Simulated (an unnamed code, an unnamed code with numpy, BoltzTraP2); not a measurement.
# SiC (Moissanite 3C): band edges, effective masses and transport, part 2 of 2

How do electrons and holes move in SiC (Moissanite 3C)? Find the band edges, their curvature and the transport coefficients against doping.

unnamed code; DFT PBE, scalar-relativistic, plane waves, PAW.

So far, gap on the ground-state mesh (eV): step 2 (a first look on a coarse mesh) 1.36; step 5 (k-mesh 10×10×10, smearing width 0.01 eV, other band count) 1.36.

### 6. Boltzmann transport at constant relaxation time

Boltzmann transport with one relaxation time: doping only moves the chemical potential, and τ drops out of the Seebeck and Hall coefficients.

This step: DFT PBE, scalar-relativistic, plane waves, PAW (unnamed code with numpy post-processing).

This step gave:

| Item | Value |
| --- | --- |
| hole density-of-states mass at 300 K | 3.31 m_e, all valleys |
| electron density-of-states mass at 300 K | 0.689 m_e, all valleys; rough where light |
| gap used | 1.359 eV |

Rigid bands, constant relaxation time; rows that the mesh does not resolve are left out; x, y and z agree. Transport, by row, the first 40 of 47 rows:

| T (K) | doping (cm^-3, + holes) | mu - E_VBM (eV) | S x (uV/K) | sigma/tau x (1/(Ω m s)) | kappa_e/tau x (W/(m K s)) | S² sigma/tau x (W/(m K² s)) | R_H, B along z (cm³/C) | Lorenz number (1e-8 V²/K²) | conductivity mass (m_e) | minority/majority carriers | mean S with tau ~ 1/DOS (uV/K) |
| --- | --- | --- | --- | --- | --- | --- | --- | --- | --- | --- | --- |
| 300 | -1.00e21 | 1.846 | -21.8 | 7.78e19 | 5.65e14 | 3.68e10 | -0.00572 | 2.42 | 0.362 | 1.50e-32 | -11 |
| 300 | -3.00e20 | 1.587 | -45.9 | 2.60e19 | 1.82e14 | 5.47e10 | -0.0192 | 2.34 | 0.326 | 1.10e-27 | -27.3 |
| 300 | -1.00e20 | 1.467 | -89.8 | 9.10e18 | 5.96e13 | 7.34e10 | -0.0578 | 2.18 | 0.31 | 3.40e-25 | -61.8 |
| 300 | -1.00e19 | 1.356 | -249.1 | 9.44e17 | 5.34e12 | 5.86e10 | -0.574 | 1.88 | 0.298 | 2.50e-22 | -206.1 |
| 300 | -3.00e18 | 1.321 | -349.3 | 2.84e17 | 1.57e12 | 3.47e10 | -1.91 | 1.84 | 0.297 | 3.30e-21 | -304.2 |
| 300 | -1.00e18 | 1.291 | -442.9 | 9.48e16 | 5.21e11 | 1.86e10 | -5.73 | 1.83 | 0.297 | 3.10e-20 | -397.2 |
| 300 | -1.00e17 | 1.231 | -640.9 | 9.49e15 | 5.19e10 | 3.90e9 | -57.3 | 1.82 | 0.297 | 3.10e-18 | -594.8 |
| 300 | 1.00e17 | 0.1893 | 829.9 | 4.87e15 | 2.39e10 | 3.35e9 | 50 | 1.64 | 0.579 | 3.20e-18 | 795.5 |
| 300 | 1.00e18 | 0.1297 | 631.5 | 4.87e16 | 2.39e11 | 1.94e10 | 5 | 1.64 | 0.579 | 3.10e-20 | 597.1 |
| 300 | 3.00e18 | 0.1012 | 536.9 | 1.46e17 | 7.18e11 | 4.21e10 | 1.67 | 1.64 | 0.579 | 3.50e-21 | 502.6 |
| 300 | 1.00e19 | 0.0696 | 433.5 | 4.86e17 | 2.40e12 | 9.13e10 | 0.498 | 1.64 | 0.58 | 3.10e-22 | 399.5 |
| 300 | 3.00e19 | 0.04 | 339.6 | 1.45e18 | 7.23e12 | 1.67e11 | 0.165 | 1.66 | 0.583 | 3.30e-23 | 306.4 |
| 300 | 1.00e20 | 0.0047 | 238.9 | 4.75e18 | 2.45e13 | 2.71e11 | 0.0484 | 1.72 | 0.594 | 2.50e-24 | 208 |
| 300 | 3.00e20 | -0.0357 | 153.1 | 1.36e19 | 7.68e13 | 3.20e11 | 0.0153 | 1.88 | 0.62 | 1.80e-25 | 125.7 |
| 300 | 1.00e21 | -0.1087 | 79.7 | 4.16e19 | 2.71e14 | 2.65e11 | 0.0042 | 2.17 | 0.677 | 3.10e-27 | 58.9 |
| 600 | -1.00e21 | 1.841 | -43.4 | 7.73e19 | 1.09e15 | 1.46e11 | -0.00571 | 2.35 | 0.364 | 1.40e-16 | -22.7 |
| 600 | -3.00e20 | 1.577 | -88.5 | 2.56e19 | 3.34e14 | 2.01e11 | -0.0192 | 2.18 | 0.33 | 7.70e-14 | -57.3 |
| 600 | -1.00e20 | 1.447 | -154.8 | 8.90e18 | 1.07e14 | 2.13e11 | -0.0578 | 2 | 0.317 | 2.90e-12 | -115.7 |
| 600 | -3.00e19 | 1.356 | -245.9 | 2.72e18 | 3.09e13 | 1.65e11 | -0.192 | 1.89 | 0.311 | 5.60e-11 | -201.3 |
| 600 | -1.00e19 | 1.291 | -336.7 | 9.12e17 | 1.01e13 | 1.03e11 | -0.577 | 1.85 | 0.309 | 5.90e-10 | -290.1 |
| 600 | -3.00e18 | 1.225 | -439 | 2.74e17 | 3.03e12 | 5.29e10 | -1.92 | 1.84 | 0.308 | 7.00e-9 | -391.7 |
| 600 | -1.00e18 | 1.168 | -533.3 | 9.15e16 | 1.01e12 | 2.60e10 | -5.77 | 1.84 | 0.308 | 6.40e-8 | -485.7 |
| 600 | -1.00e17 | 1.048 | -731.5 | 9.15e15 | 1.01e11 | 4.90e9 | -57.7 | 1.84 | 0.308 | 6.50e-6 | -683.9 |
| 600 | 1.00e17 | 0.4303 | 913.4 | 4.38e15 | 4.46e10 | 3.65e9 | 45.5 | 1.7 | 0.644 | 6.50e-6 | 879.5 |
| 600 | 1.00e18 | 0.3112 | 715.1 | 4.38e16 | 4.43e11 | 2.24e10 | 4.55 | 1.69 | 0.644 | 6.40e-8 | 681.5 |
| 600 | 3.00e18 | 0.2543 | 620.4 | 1.31e17 | 1.33e12 | 5.05e10 | 1.52 | 1.69 | 0.644 | 7.20e-9 | 586.9 |
| 600 | 1.00e19 | 0.1917 | 516.8 | 4.37e17 | 4.44e12 | 1.17e11 | 0.454 | 1.69 | 0.645 | 6.40e-10 | 483.3 |
| 600 | 3.00e19 | 0.134 | 422.5 | 1.31e18 | 1.33e13 | 2.34e11 | 0.151 | 1.7 | 0.646 | 7.00e-11 | 389.2 |
| 600 | 1.00e20 | 0.0685 | 320.1 | 4.33e18 | 4.48e13 | 4.44e11 | 0.0449 | 1.72 | 0.65 | 5.90e-12 | 287.4 |
| 600 | 3.00e20 | 0.0024 | 229.4 | 1.28e19 | 1.37e14 | 6.72e11 | 0.0147 | 1.78 | 0.662 | 5.50e-13 | 198 |
| 600 | 1.00e21 | -0.0926 | 138.5 | 4.08e19 | 4.74e14 | 7.83e11 | 0.00425 | 1.94 | 0.691 | 2.60e-14 | 111.8 |
| 900 | -1.00e21 | 1.832 | -64.4 | 7.66e19 | 1.57e15 | 3.18e11 | -0.0057 | 2.27 | 0.368 | 4.00e-11 | -35.1 |
| 900 | -3.00e20 | 1.56 | -124.3 | 2.52e19 | 4.67e14 | 3.89e11 | -0.0192 | 2.06 | 0.336 | 4.50e-9 | -85.4 |
| 900 | -1.00e20 | 1.413 | -200.9 | 8.68e18 | 1.51e14 | 3.50e11 | -0.0578 | 1.93 | 0.325 | 8.90e-8 | -156.3 |
| 900 | -3.00e19 | 1.296 | -297.3 | 2.64e18 | 4.42e13 | 2.33e11 | -0.193 | 1.86 | 0.32 | 1.30e-6 | -249.6 |
| 900 | -1.00e19 | 1.204 | -389.7 | 8.85e17 | 1.47e13 | 1.34e11 | -0.578 | 1.84 | 0.319 | 1.30e-5 | -341 |
| 900 | -3.00e18 | 1.109 | -492.5 | 2.66e17 | 4.44e12 | 6.45e10 | -1.93 | 1.86 | 0.318 | 1.50e-4 | -443.6 |
| 900 | -1.00e18 | 1.023 | -585.8 | 8.88e16 | 1.65e12 | 3.05e10 | -5.76 | 2.06 | 0.318 | 0.0014 | -537.7 |
| 900 | -1.00e17 | 0.8529 | -682.6 | 1.04e16 | 1.77e12 | 4.87e9 | -45.8 | 18.8 | - | 0.11 | -715.4 |
| 900 | 1.00e17 | 0.6808 | 590.4 | 5.74e15 | 3.00e12 | 2.00e9 | 8.89 | 58.2 | - | 0.11 | -304 |

Mean of the diagonal. Seebeck coefficient against p-type doping:

| p-type doping (cm^-3) | 300 K (μV/K) | 600 K (μV/K) | 900 K (μV/K) |
| --- | --- | --- | --- |
| 1.0e17 | 830 | 913 | 590 |
| 1.0e18 | 632 | 715 | 759 |
| 3.0e18 | 537 | 620 | 669 |
| 1.0e19 | 434 | 517 | 566 |
| 3.0e19 | 340 | 422 | 472 |
| 1.0e20 | 239 | 320 | 369 |
| 3.0e20 | 153 | 229 | 276 |
| 1.0e21 | 79.7 | 138 | 180 |

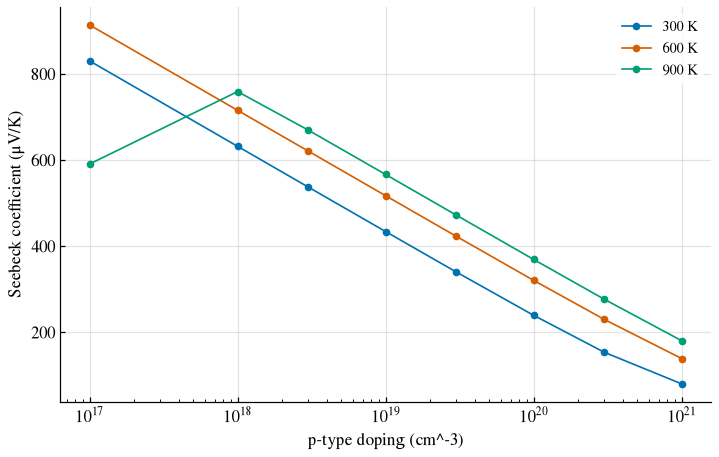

Seebeck coefficient against p-type doping.

Density of states against energy, zero at the valence-band maximum; read off at these points:

| energy (eV) | density of states (states/eV/cell) |
| --- | --- |
| -1.500 | 1.03 |
| -1.380 | 1.09 |
| -1.280 | 1.08 |
| -1.250 | 1.01 |
| -1.000 | 0.847 |
| -0.750 | 0.615 |
| -0.500 | 0.457 |
| -0.250 | 0.338 |
| 0.000 | 0.029 |
| 0.250 | 0 |
| 0.500 | 0 |
| 0.750 | 0 |
| 1.000 | 0 |
| 1.250 | 0 |
| 1.500 | 0.026 |
| 1.750 | 0.0575 |
| 2.000 | 0.089 |
| 2.250 | 0.118 |
| 2.500 | 0.146 |
| 2.700 | 0.221 |
| 2.750 | 0.181 |

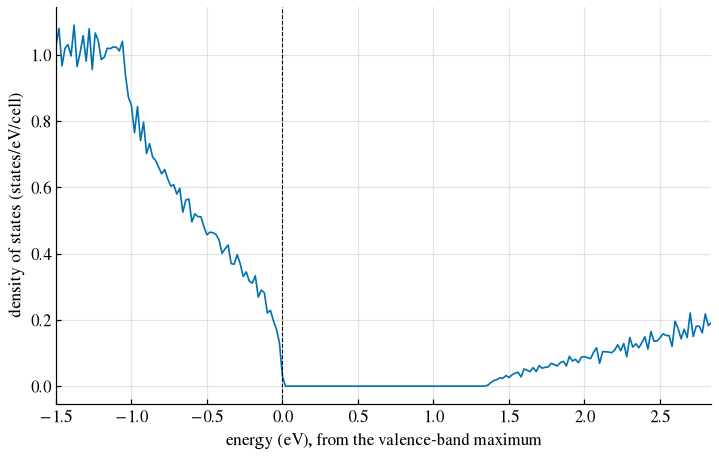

Density of states against energy.

Settings: bands on 24×24×24 points, 2526 star functions (5 a point), sums on 120×120×120; no shift of the gap.

The thermal density-of-states mass of electrons, 0.69 mₑ, agrees with 0.65 mₑ from the curvature and the valley count.

### 7. The same bands in BoltzTraP2

BoltzTraP2 reads the same dense bands, as an independent check.

This step: DFT PBE, scalar-relativistic, plane waves, PAW; rigid bands, constant relaxation time (BoltzTraP2 26.3.1).

The run is started by

```
$ btp2 -vv -n 4 interpolate -m 10 -e -0.1 -E 0.1 boltztrap.boltztrap
$ btp2 -vv -n 4 integrate interpolation.bt2 200:900:200
```

Numbers of over 12 decimals in the logs are rounded to 6 here.

The log of the run:

```text
[... loader messages cut ...]
INFO    │ successfully loaded a VASP calculation
INFO    │ Fermi energy: 0.373349
INFO    │ Number of independent second-order linear response tensors: 1
INFO    │ Nvalence (before BANDANA) = 8.0
INFO    │ BANDANA output
INFO    │ 1 0.034717 0.348369 True
INFO    │ 2 0.140269 0.348369 True
INFO    │ 3 0.176216 0.348369 True
INFO    │ 4 0.398328 0.608378 True
INFO    │ Nvalence (after BANDANA chops off low and high lying bands) = 6.0
INFO    │ there are 413 irreducible k points in the input
INFO    │ 4130 irreducible k points have been requested
INFO    │ 48 unique rotations
INFO    │ 198240 total k points in the sphere
INFO    │ 4645 irreducible k points have been generated
INFO    │ the interpolation took 2.38 s
INFO    │ about to save the results to <dir>
INFO    │ saving the results took 0.206 s
INFO    │ successfully loaded a BT2 calculation
INFO    │ Fermi energy: 0.373349
INFO    │ sucessfully loaded interpolation.bt2
INFO    │ rebuilding the bands took 1.71 s
INFO    │ computing the DOS took 0.823 s
INFO    │ smoothing the DOS took 0.000683 s
INFO    │ Temperatures: [200. 400. 600. 800.]
INFO    │ Fermi level from DFT: 0.373349
INFO    │ Refined Fermi level: 0.373443
INFO    │ Intrinsic chemical potential for each T: [0.37344332 0.37344332 0.37344332 0.37344332]
INFO    │ Chemical potentials: [0.05810366 0.05842027 0.05873687 ... 0.58493619 0.58525279 0.5855694 ]
INFO    │ computing the FD moments took 0.831 s
INFO    │ trace output file: interpolation.trace
INFO    │ conductivity/seebeck output file: interpolation.condtens
INFO    │ Hall coefficient output file: interpolation.halltens
INFO    │ JSON output file: interpolation.btj
```

The job ended after 10 s (4 threads of Intel Xeon 6975P-C (Granite Rapids), shared host; peak memory 0.95 GiB).

Resolved: 1.6 or more steps of the interpolation mesh to the thermal or Fermi wavevector, and some 400 points in the thermal shell; interpolated between the rows of .condtens and .halltens to the stated doping; x, y and z agree. Transport, by row, the first 40 of 48 rows:

| T (K) | doping (cm^-3, + holes) | mu - E_VBM (eV) | S x (uV/K) | sigma/tau x (1/(Ω m s)) | kappa_e/tau x (W/(m K s)) | R_H xyz, B along z (cm³/C) | resolved by the mesh |
| --- | --- | --- | --- | --- | --- | --- | --- |
| 200 | -1.00e21 | 1.847 | -15.6 | 7.59e19 | 3.94e14 | -0.00591 | no |
| 200 | -3.00e20 | 1.589 | -35 | 2.55e19 | 1.28e14 | -0.0196 | no |
| 200 | -1.00e20 | 1.47 | -60.7 | 9.35e18 | 4.09e13 | -0.0565 | no |
| 200 | -3.00e19 | 1.405 | -125.2 | 2.84e18 | 1.17e13 | -0.19 | no |
| 200 | -1.00e19 | 1.371 | -200.4 | 9.46e17 | 3.83e12 | -0.578 | no |
| 200 | -1.00e18 | 1.325 | -387.6 | 9.74e16 | 3.66e11 | -5.62 | no |
| 200 | 1.00e18 | 0.0764 | 583.4 | 5.18e16 | 1.67e11 | 5.28 | no |
| 200 | 1.00e19 | 0.0361 | 385.6 | 5.16e17 | 1.68e12 | 0.526 | no |
| 200 | 3.00e19 | 0.0157 | 292.6 | 1.54e18 | 5.09e12 | 0.173 | no |
| 200 | 1.00e20 | -0.01 | 194.6 | 4.98e18 | 1.72e13 | 0.0502 | yes |
| 200 | 3.00e20 | -0.0427 | 111.4 | 1.40e19 | 5.43e13 | 0.0156 | no |
| 200 | 1.00e21 | -0.1113 | 52 | 4.24e19 | 1.85e14 | 0.00411 | no |
| 400 | -1.00e21 | 1.845 | -29.5 | 7.78e19 | 7.48e14 | -0.0057 | yes |
| 400 | -3.00e20 | 1.585 | -61.5 | 2.58e19 | 2.36e14 | -0.0193 | no |
| 400 | -1.00e20 | 1.462 | -113.2 | 9.07e18 | 7.57e13 | -0.0575 | no |
| 400 | -3.00e19 | 1.386 | -197.5 | 2.79e18 | 2.14e13 | -0.191 | yes |
| 400 | -1.00e19 | 1.337 | -285.2 | 9.35e17 | 6.98e12 | -0.573 | yes |
| 400 | -1.00e18 | 1.253 | -480.1 | 9.40e16 | 6.90e11 | -5.72 | yes |
| 400 | 1.00e18 | 0.1877 | 665.3 | 4.62e16 | 3.08e11 | 4.79 | yes |
| 400 | 1.00e19 | 0.1079 | 467.2 | 4.61e17 | 3.10e12 | 0.478 | yes |
| 400 | 3.00e19 | 0.0689 | 373.2 | 1.38e18 | 9.33e12 | 0.159 | yes |
| 400 | 1.00e20 | 0.0236 | 271.7 | 4.53e18 | 3.15e13 | 0.0469 | yes |
| 400 | 3.00e20 | -0.0251 | 183.7 | 1.32e19 | 9.74e13 | 0.0151 | yes |
| 400 | 1.00e21 | -0.1048 | 102.1 | 4.12e19 | 3.42e14 | 0.00425 | yes |
| 600 | -1.00e21 | 1.841 | -43.4 | 7.75e19 | 1.09e15 | -0.00569 | yes |
| 600 | -3.00e20 | 1.577 | -88.6 | 2.56e19 | 3.34e14 | -0.0193 | yes |
| 600 | -1.00e20 | 1.447 | -154.2 | 8.90e18 | 1.07e14 | -0.0577 | no |
| 600 | -3.00e19 | 1.356 | -245.6 | 2.73e18 | 3.08e13 | -0.192 | yes |
| 600 | -1.00e19 | 1.29 | -336.5 | 9.14e17 | 1.01e13 | -0.575 | yes |
| 600 | -1.00e18 | 1.167 | -533.1 | 9.17e16 | 1.00e12 | -5.75 | yes |
| 600 | 1.00e18 | 0.3114 | 714.9 | 4.35e16 | 4.41e11 | 4.56 | yes |
| 600 | 1.00e19 | 0.1919 | 516.8 | 4.34e17 | 4.43e12 | 0.456 | yes |
| 600 | 3.00e19 | 0.1342 | 422.5 | 1.30e18 | 1.33e13 | 0.152 | yes |
| 600 | 1.00e20 | 0.0687 | 320.2 | 4.31e18 | 4.47e13 | 0.0451 | yes |
| 600 | 3.00e20 | 0.0025 | 229.5 | 1.27e19 | 1.36e14 | 0.0148 | yes |
| 600 | 1.00e21 | -0.0925 | 138.8 | 4.06e19 | 4.73e14 | 0.00427 | yes |
| 800 | -1.00e21 | 1.836 | -57.5 | 7.70e19 | 1.41e15 | -0.0057 | yes |
| 800 | -3.00e20 | 1.567 | -113.1 | 2.53e19 | 4.24e14 | -0.0193 | yes |
| 800 | -1.00e20 | 1.426 | -186.6 | 8.75e18 | 1.36e14 | -0.0578 | yes |
| 800 | -3.00e19 | 1.318 | -281.8 | 2.67e18 | 3.99e13 | -0.192 | yes |

Where its mesh resolves the carriers it lies within 1 µV/K of the own sums, in the mean over directions.

### 8. Transport again, with the gap or the interpolation changed

A gap that is too small overstates the minority carriers when hot, so the conduction bands are shifted up rigidly.

This step: DFT PBE, scalar-relativistic, plane waves, PAW (unnamed code with numpy post-processing).

This step gave:

```
gap used : 2.39 eV
```

Mean of the diagonal. The Seebeck coefficient by n-type doping:

| n-type doping (cm^-3) | 300 K (μV/K) | 600 K (μV/K) | 900 K (μV/K) |
| --- | --- | --- | --- |
| 1.0e17 | -641 | -732 | -785 |
| 1.0e18 | -443 | -533 | -587 |
| 3.0e18 | -349 | -439 | -493 |
| 1.0e19 | -249 | -337 | -390 |
| 3.0e19 | - | -246 | -297 |
| 1.0e20 | -89.8 | -155 | -201 |
| 3.0e20 | -45.9 | -88.5 | -124 |
| 1.0e21 | -21.8 | -43.4 | -64.4 |

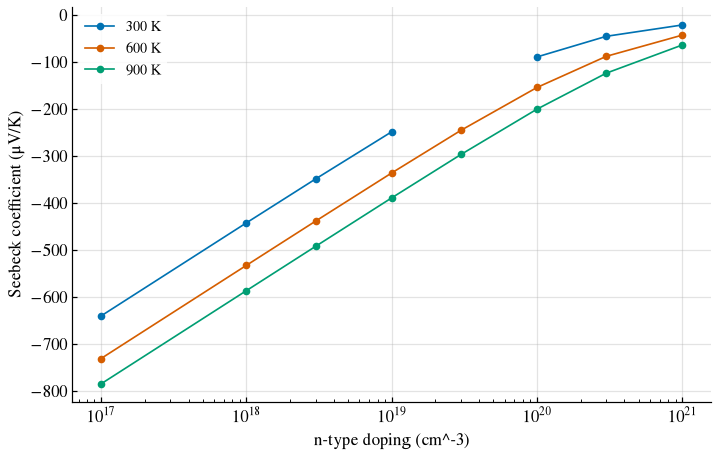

Seebeck coefficient against n-type doping.

Mean of the diagonal. The Seebeck coefficient by p-type doping:

| p-type doping (cm^-3) | 300 K (μV/K) | 600 K (μV/K) | 900 K (μV/K) |
| --- | --- | --- | --- |
| 1.0e17 | 830 | 914 | 963 |
| 1.0e18 | 632 | 715 | 764 |
| 3.0e18 | 537 | 620 | 670 |
| 1.0e19 | 434 | 517 | 566 |
| 3.0e19 | 340 | 422 | 472 |
| 1.0e20 | 239 | 320 | 369 |
| 3.0e20 | 153 | 229 | 276 |
| 1.0e21 | 79.7 | 138 | 180 |

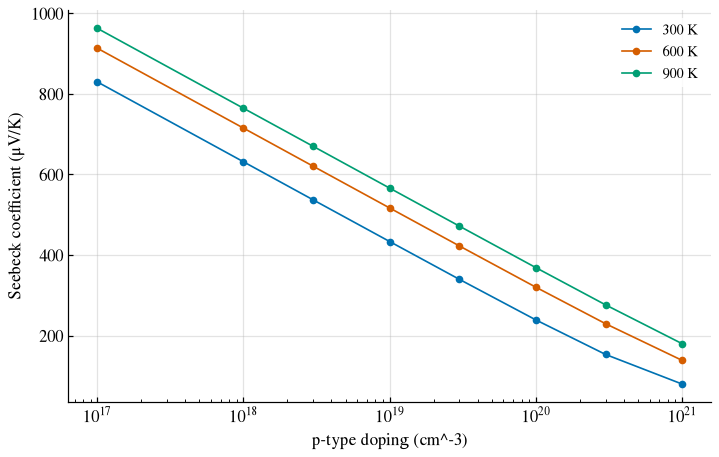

Seebeck coefficient, plotted against p-type doping.

Settings: bands on 24×24×24 points, 2526 star functions (5 a point), sums on 120×120×120; conduction bands shifted by 1.03 eV, to a gap of 2.39 eV (a typed value near the measured gaps).

For p-type 1e18 cm⁻³ at 900 K the Seebeck coefficient goes from 759 to 764 µV/K.

### 9. What came out

```yaml
gap: 1.359 eV, indirect
valence_band_maximum: Γ
conduction_band_minimum: X
electron_masses_m: 0.218, 0.218, 0.631
electron_valleys: 3
hole_masses_along_100_from_the_top_branch_down_m: 0.595, 0.595, 0.368
hole_masses_along_111_from_the_top_branch_down_m: 1.65, 1.65, 0.205
seebeck_coefficient_at_300_k_n_type_1e19_cm_minus3_x_y_z: -249, -249, -249 µV/K
seebeck_coefficient_at_300_k_p_type_1e19_cm_minus3_x_y_z: 434, 434, 434 µV/K
```

SiC (Moissanite 3C) has an indirect gap of 1.36 eV at this level, from Γ to X, with conductivity masses of 0.28 mₑ (from the curvature) for electrons and 0.58 mₑ (thermal average) for holes. The conduction valley is anisotropic: its heaviest mass is 2.9 times its lightest. The valence top is 3-fold degenerate, so holes have several branches whose masses depend on direction. At 1e20 cm⁻³ and 300 K the power factor over τ is larger for holes, by a factor of 3.7; equal relaxation times are assumed, which favours heavy bands. At low doping and high temperature, carriers excited across this gap cut the Seebeck coefficient and raise the Lorenz number. BoltzTraP2 and the finer own interpolation differ by 0 µV/K in the median over 11 shared points, 0 at most. Between 1e17 and 1e18 cm⁻³ the Seebeck coefficient of holes falls by 198 µV/K, the (k/e) ln 10 = 198 µV/K a decade of a non-degenerate gas. Semilocal functionals usually give gaps that are too small, and light masses that are too light along with them. The cell is held at the given size, where this functional leaves a pressure of 3.3 GPa; gaps, masses and elastic constants belong to that cell. Without spin–orbit coupling the valence top is threefold; the coupling would split off one band and change the heavy-hole masses.

Comparison with the measured values:

| quantity | measured | PBE |
| --- | --- | --- |
| band gap (least gap) (eV) | 2.4 | 1.36 (-1.04 eV) |

Measured values from pmc:7200658 (2020).

**Verdict.** The band gap is off by -1.04 eV: a clear miss. Local and semilocal functionals usually give gaps below the measured ones. Zero-point and thermal motion shift the measured gap.

[Launcher and loader lines and one remark on files are left out of these logs.]

[Logs are printed without paths, hosts, clocks, repeated set-up lines and the standing remarks that a program may print on its own settings, such as how far it seeks lower states.]

[Hosts, paths, dates, database ids (printed as entryN), source tags and the programs' standing remarks are cut or masked in the printed files.]
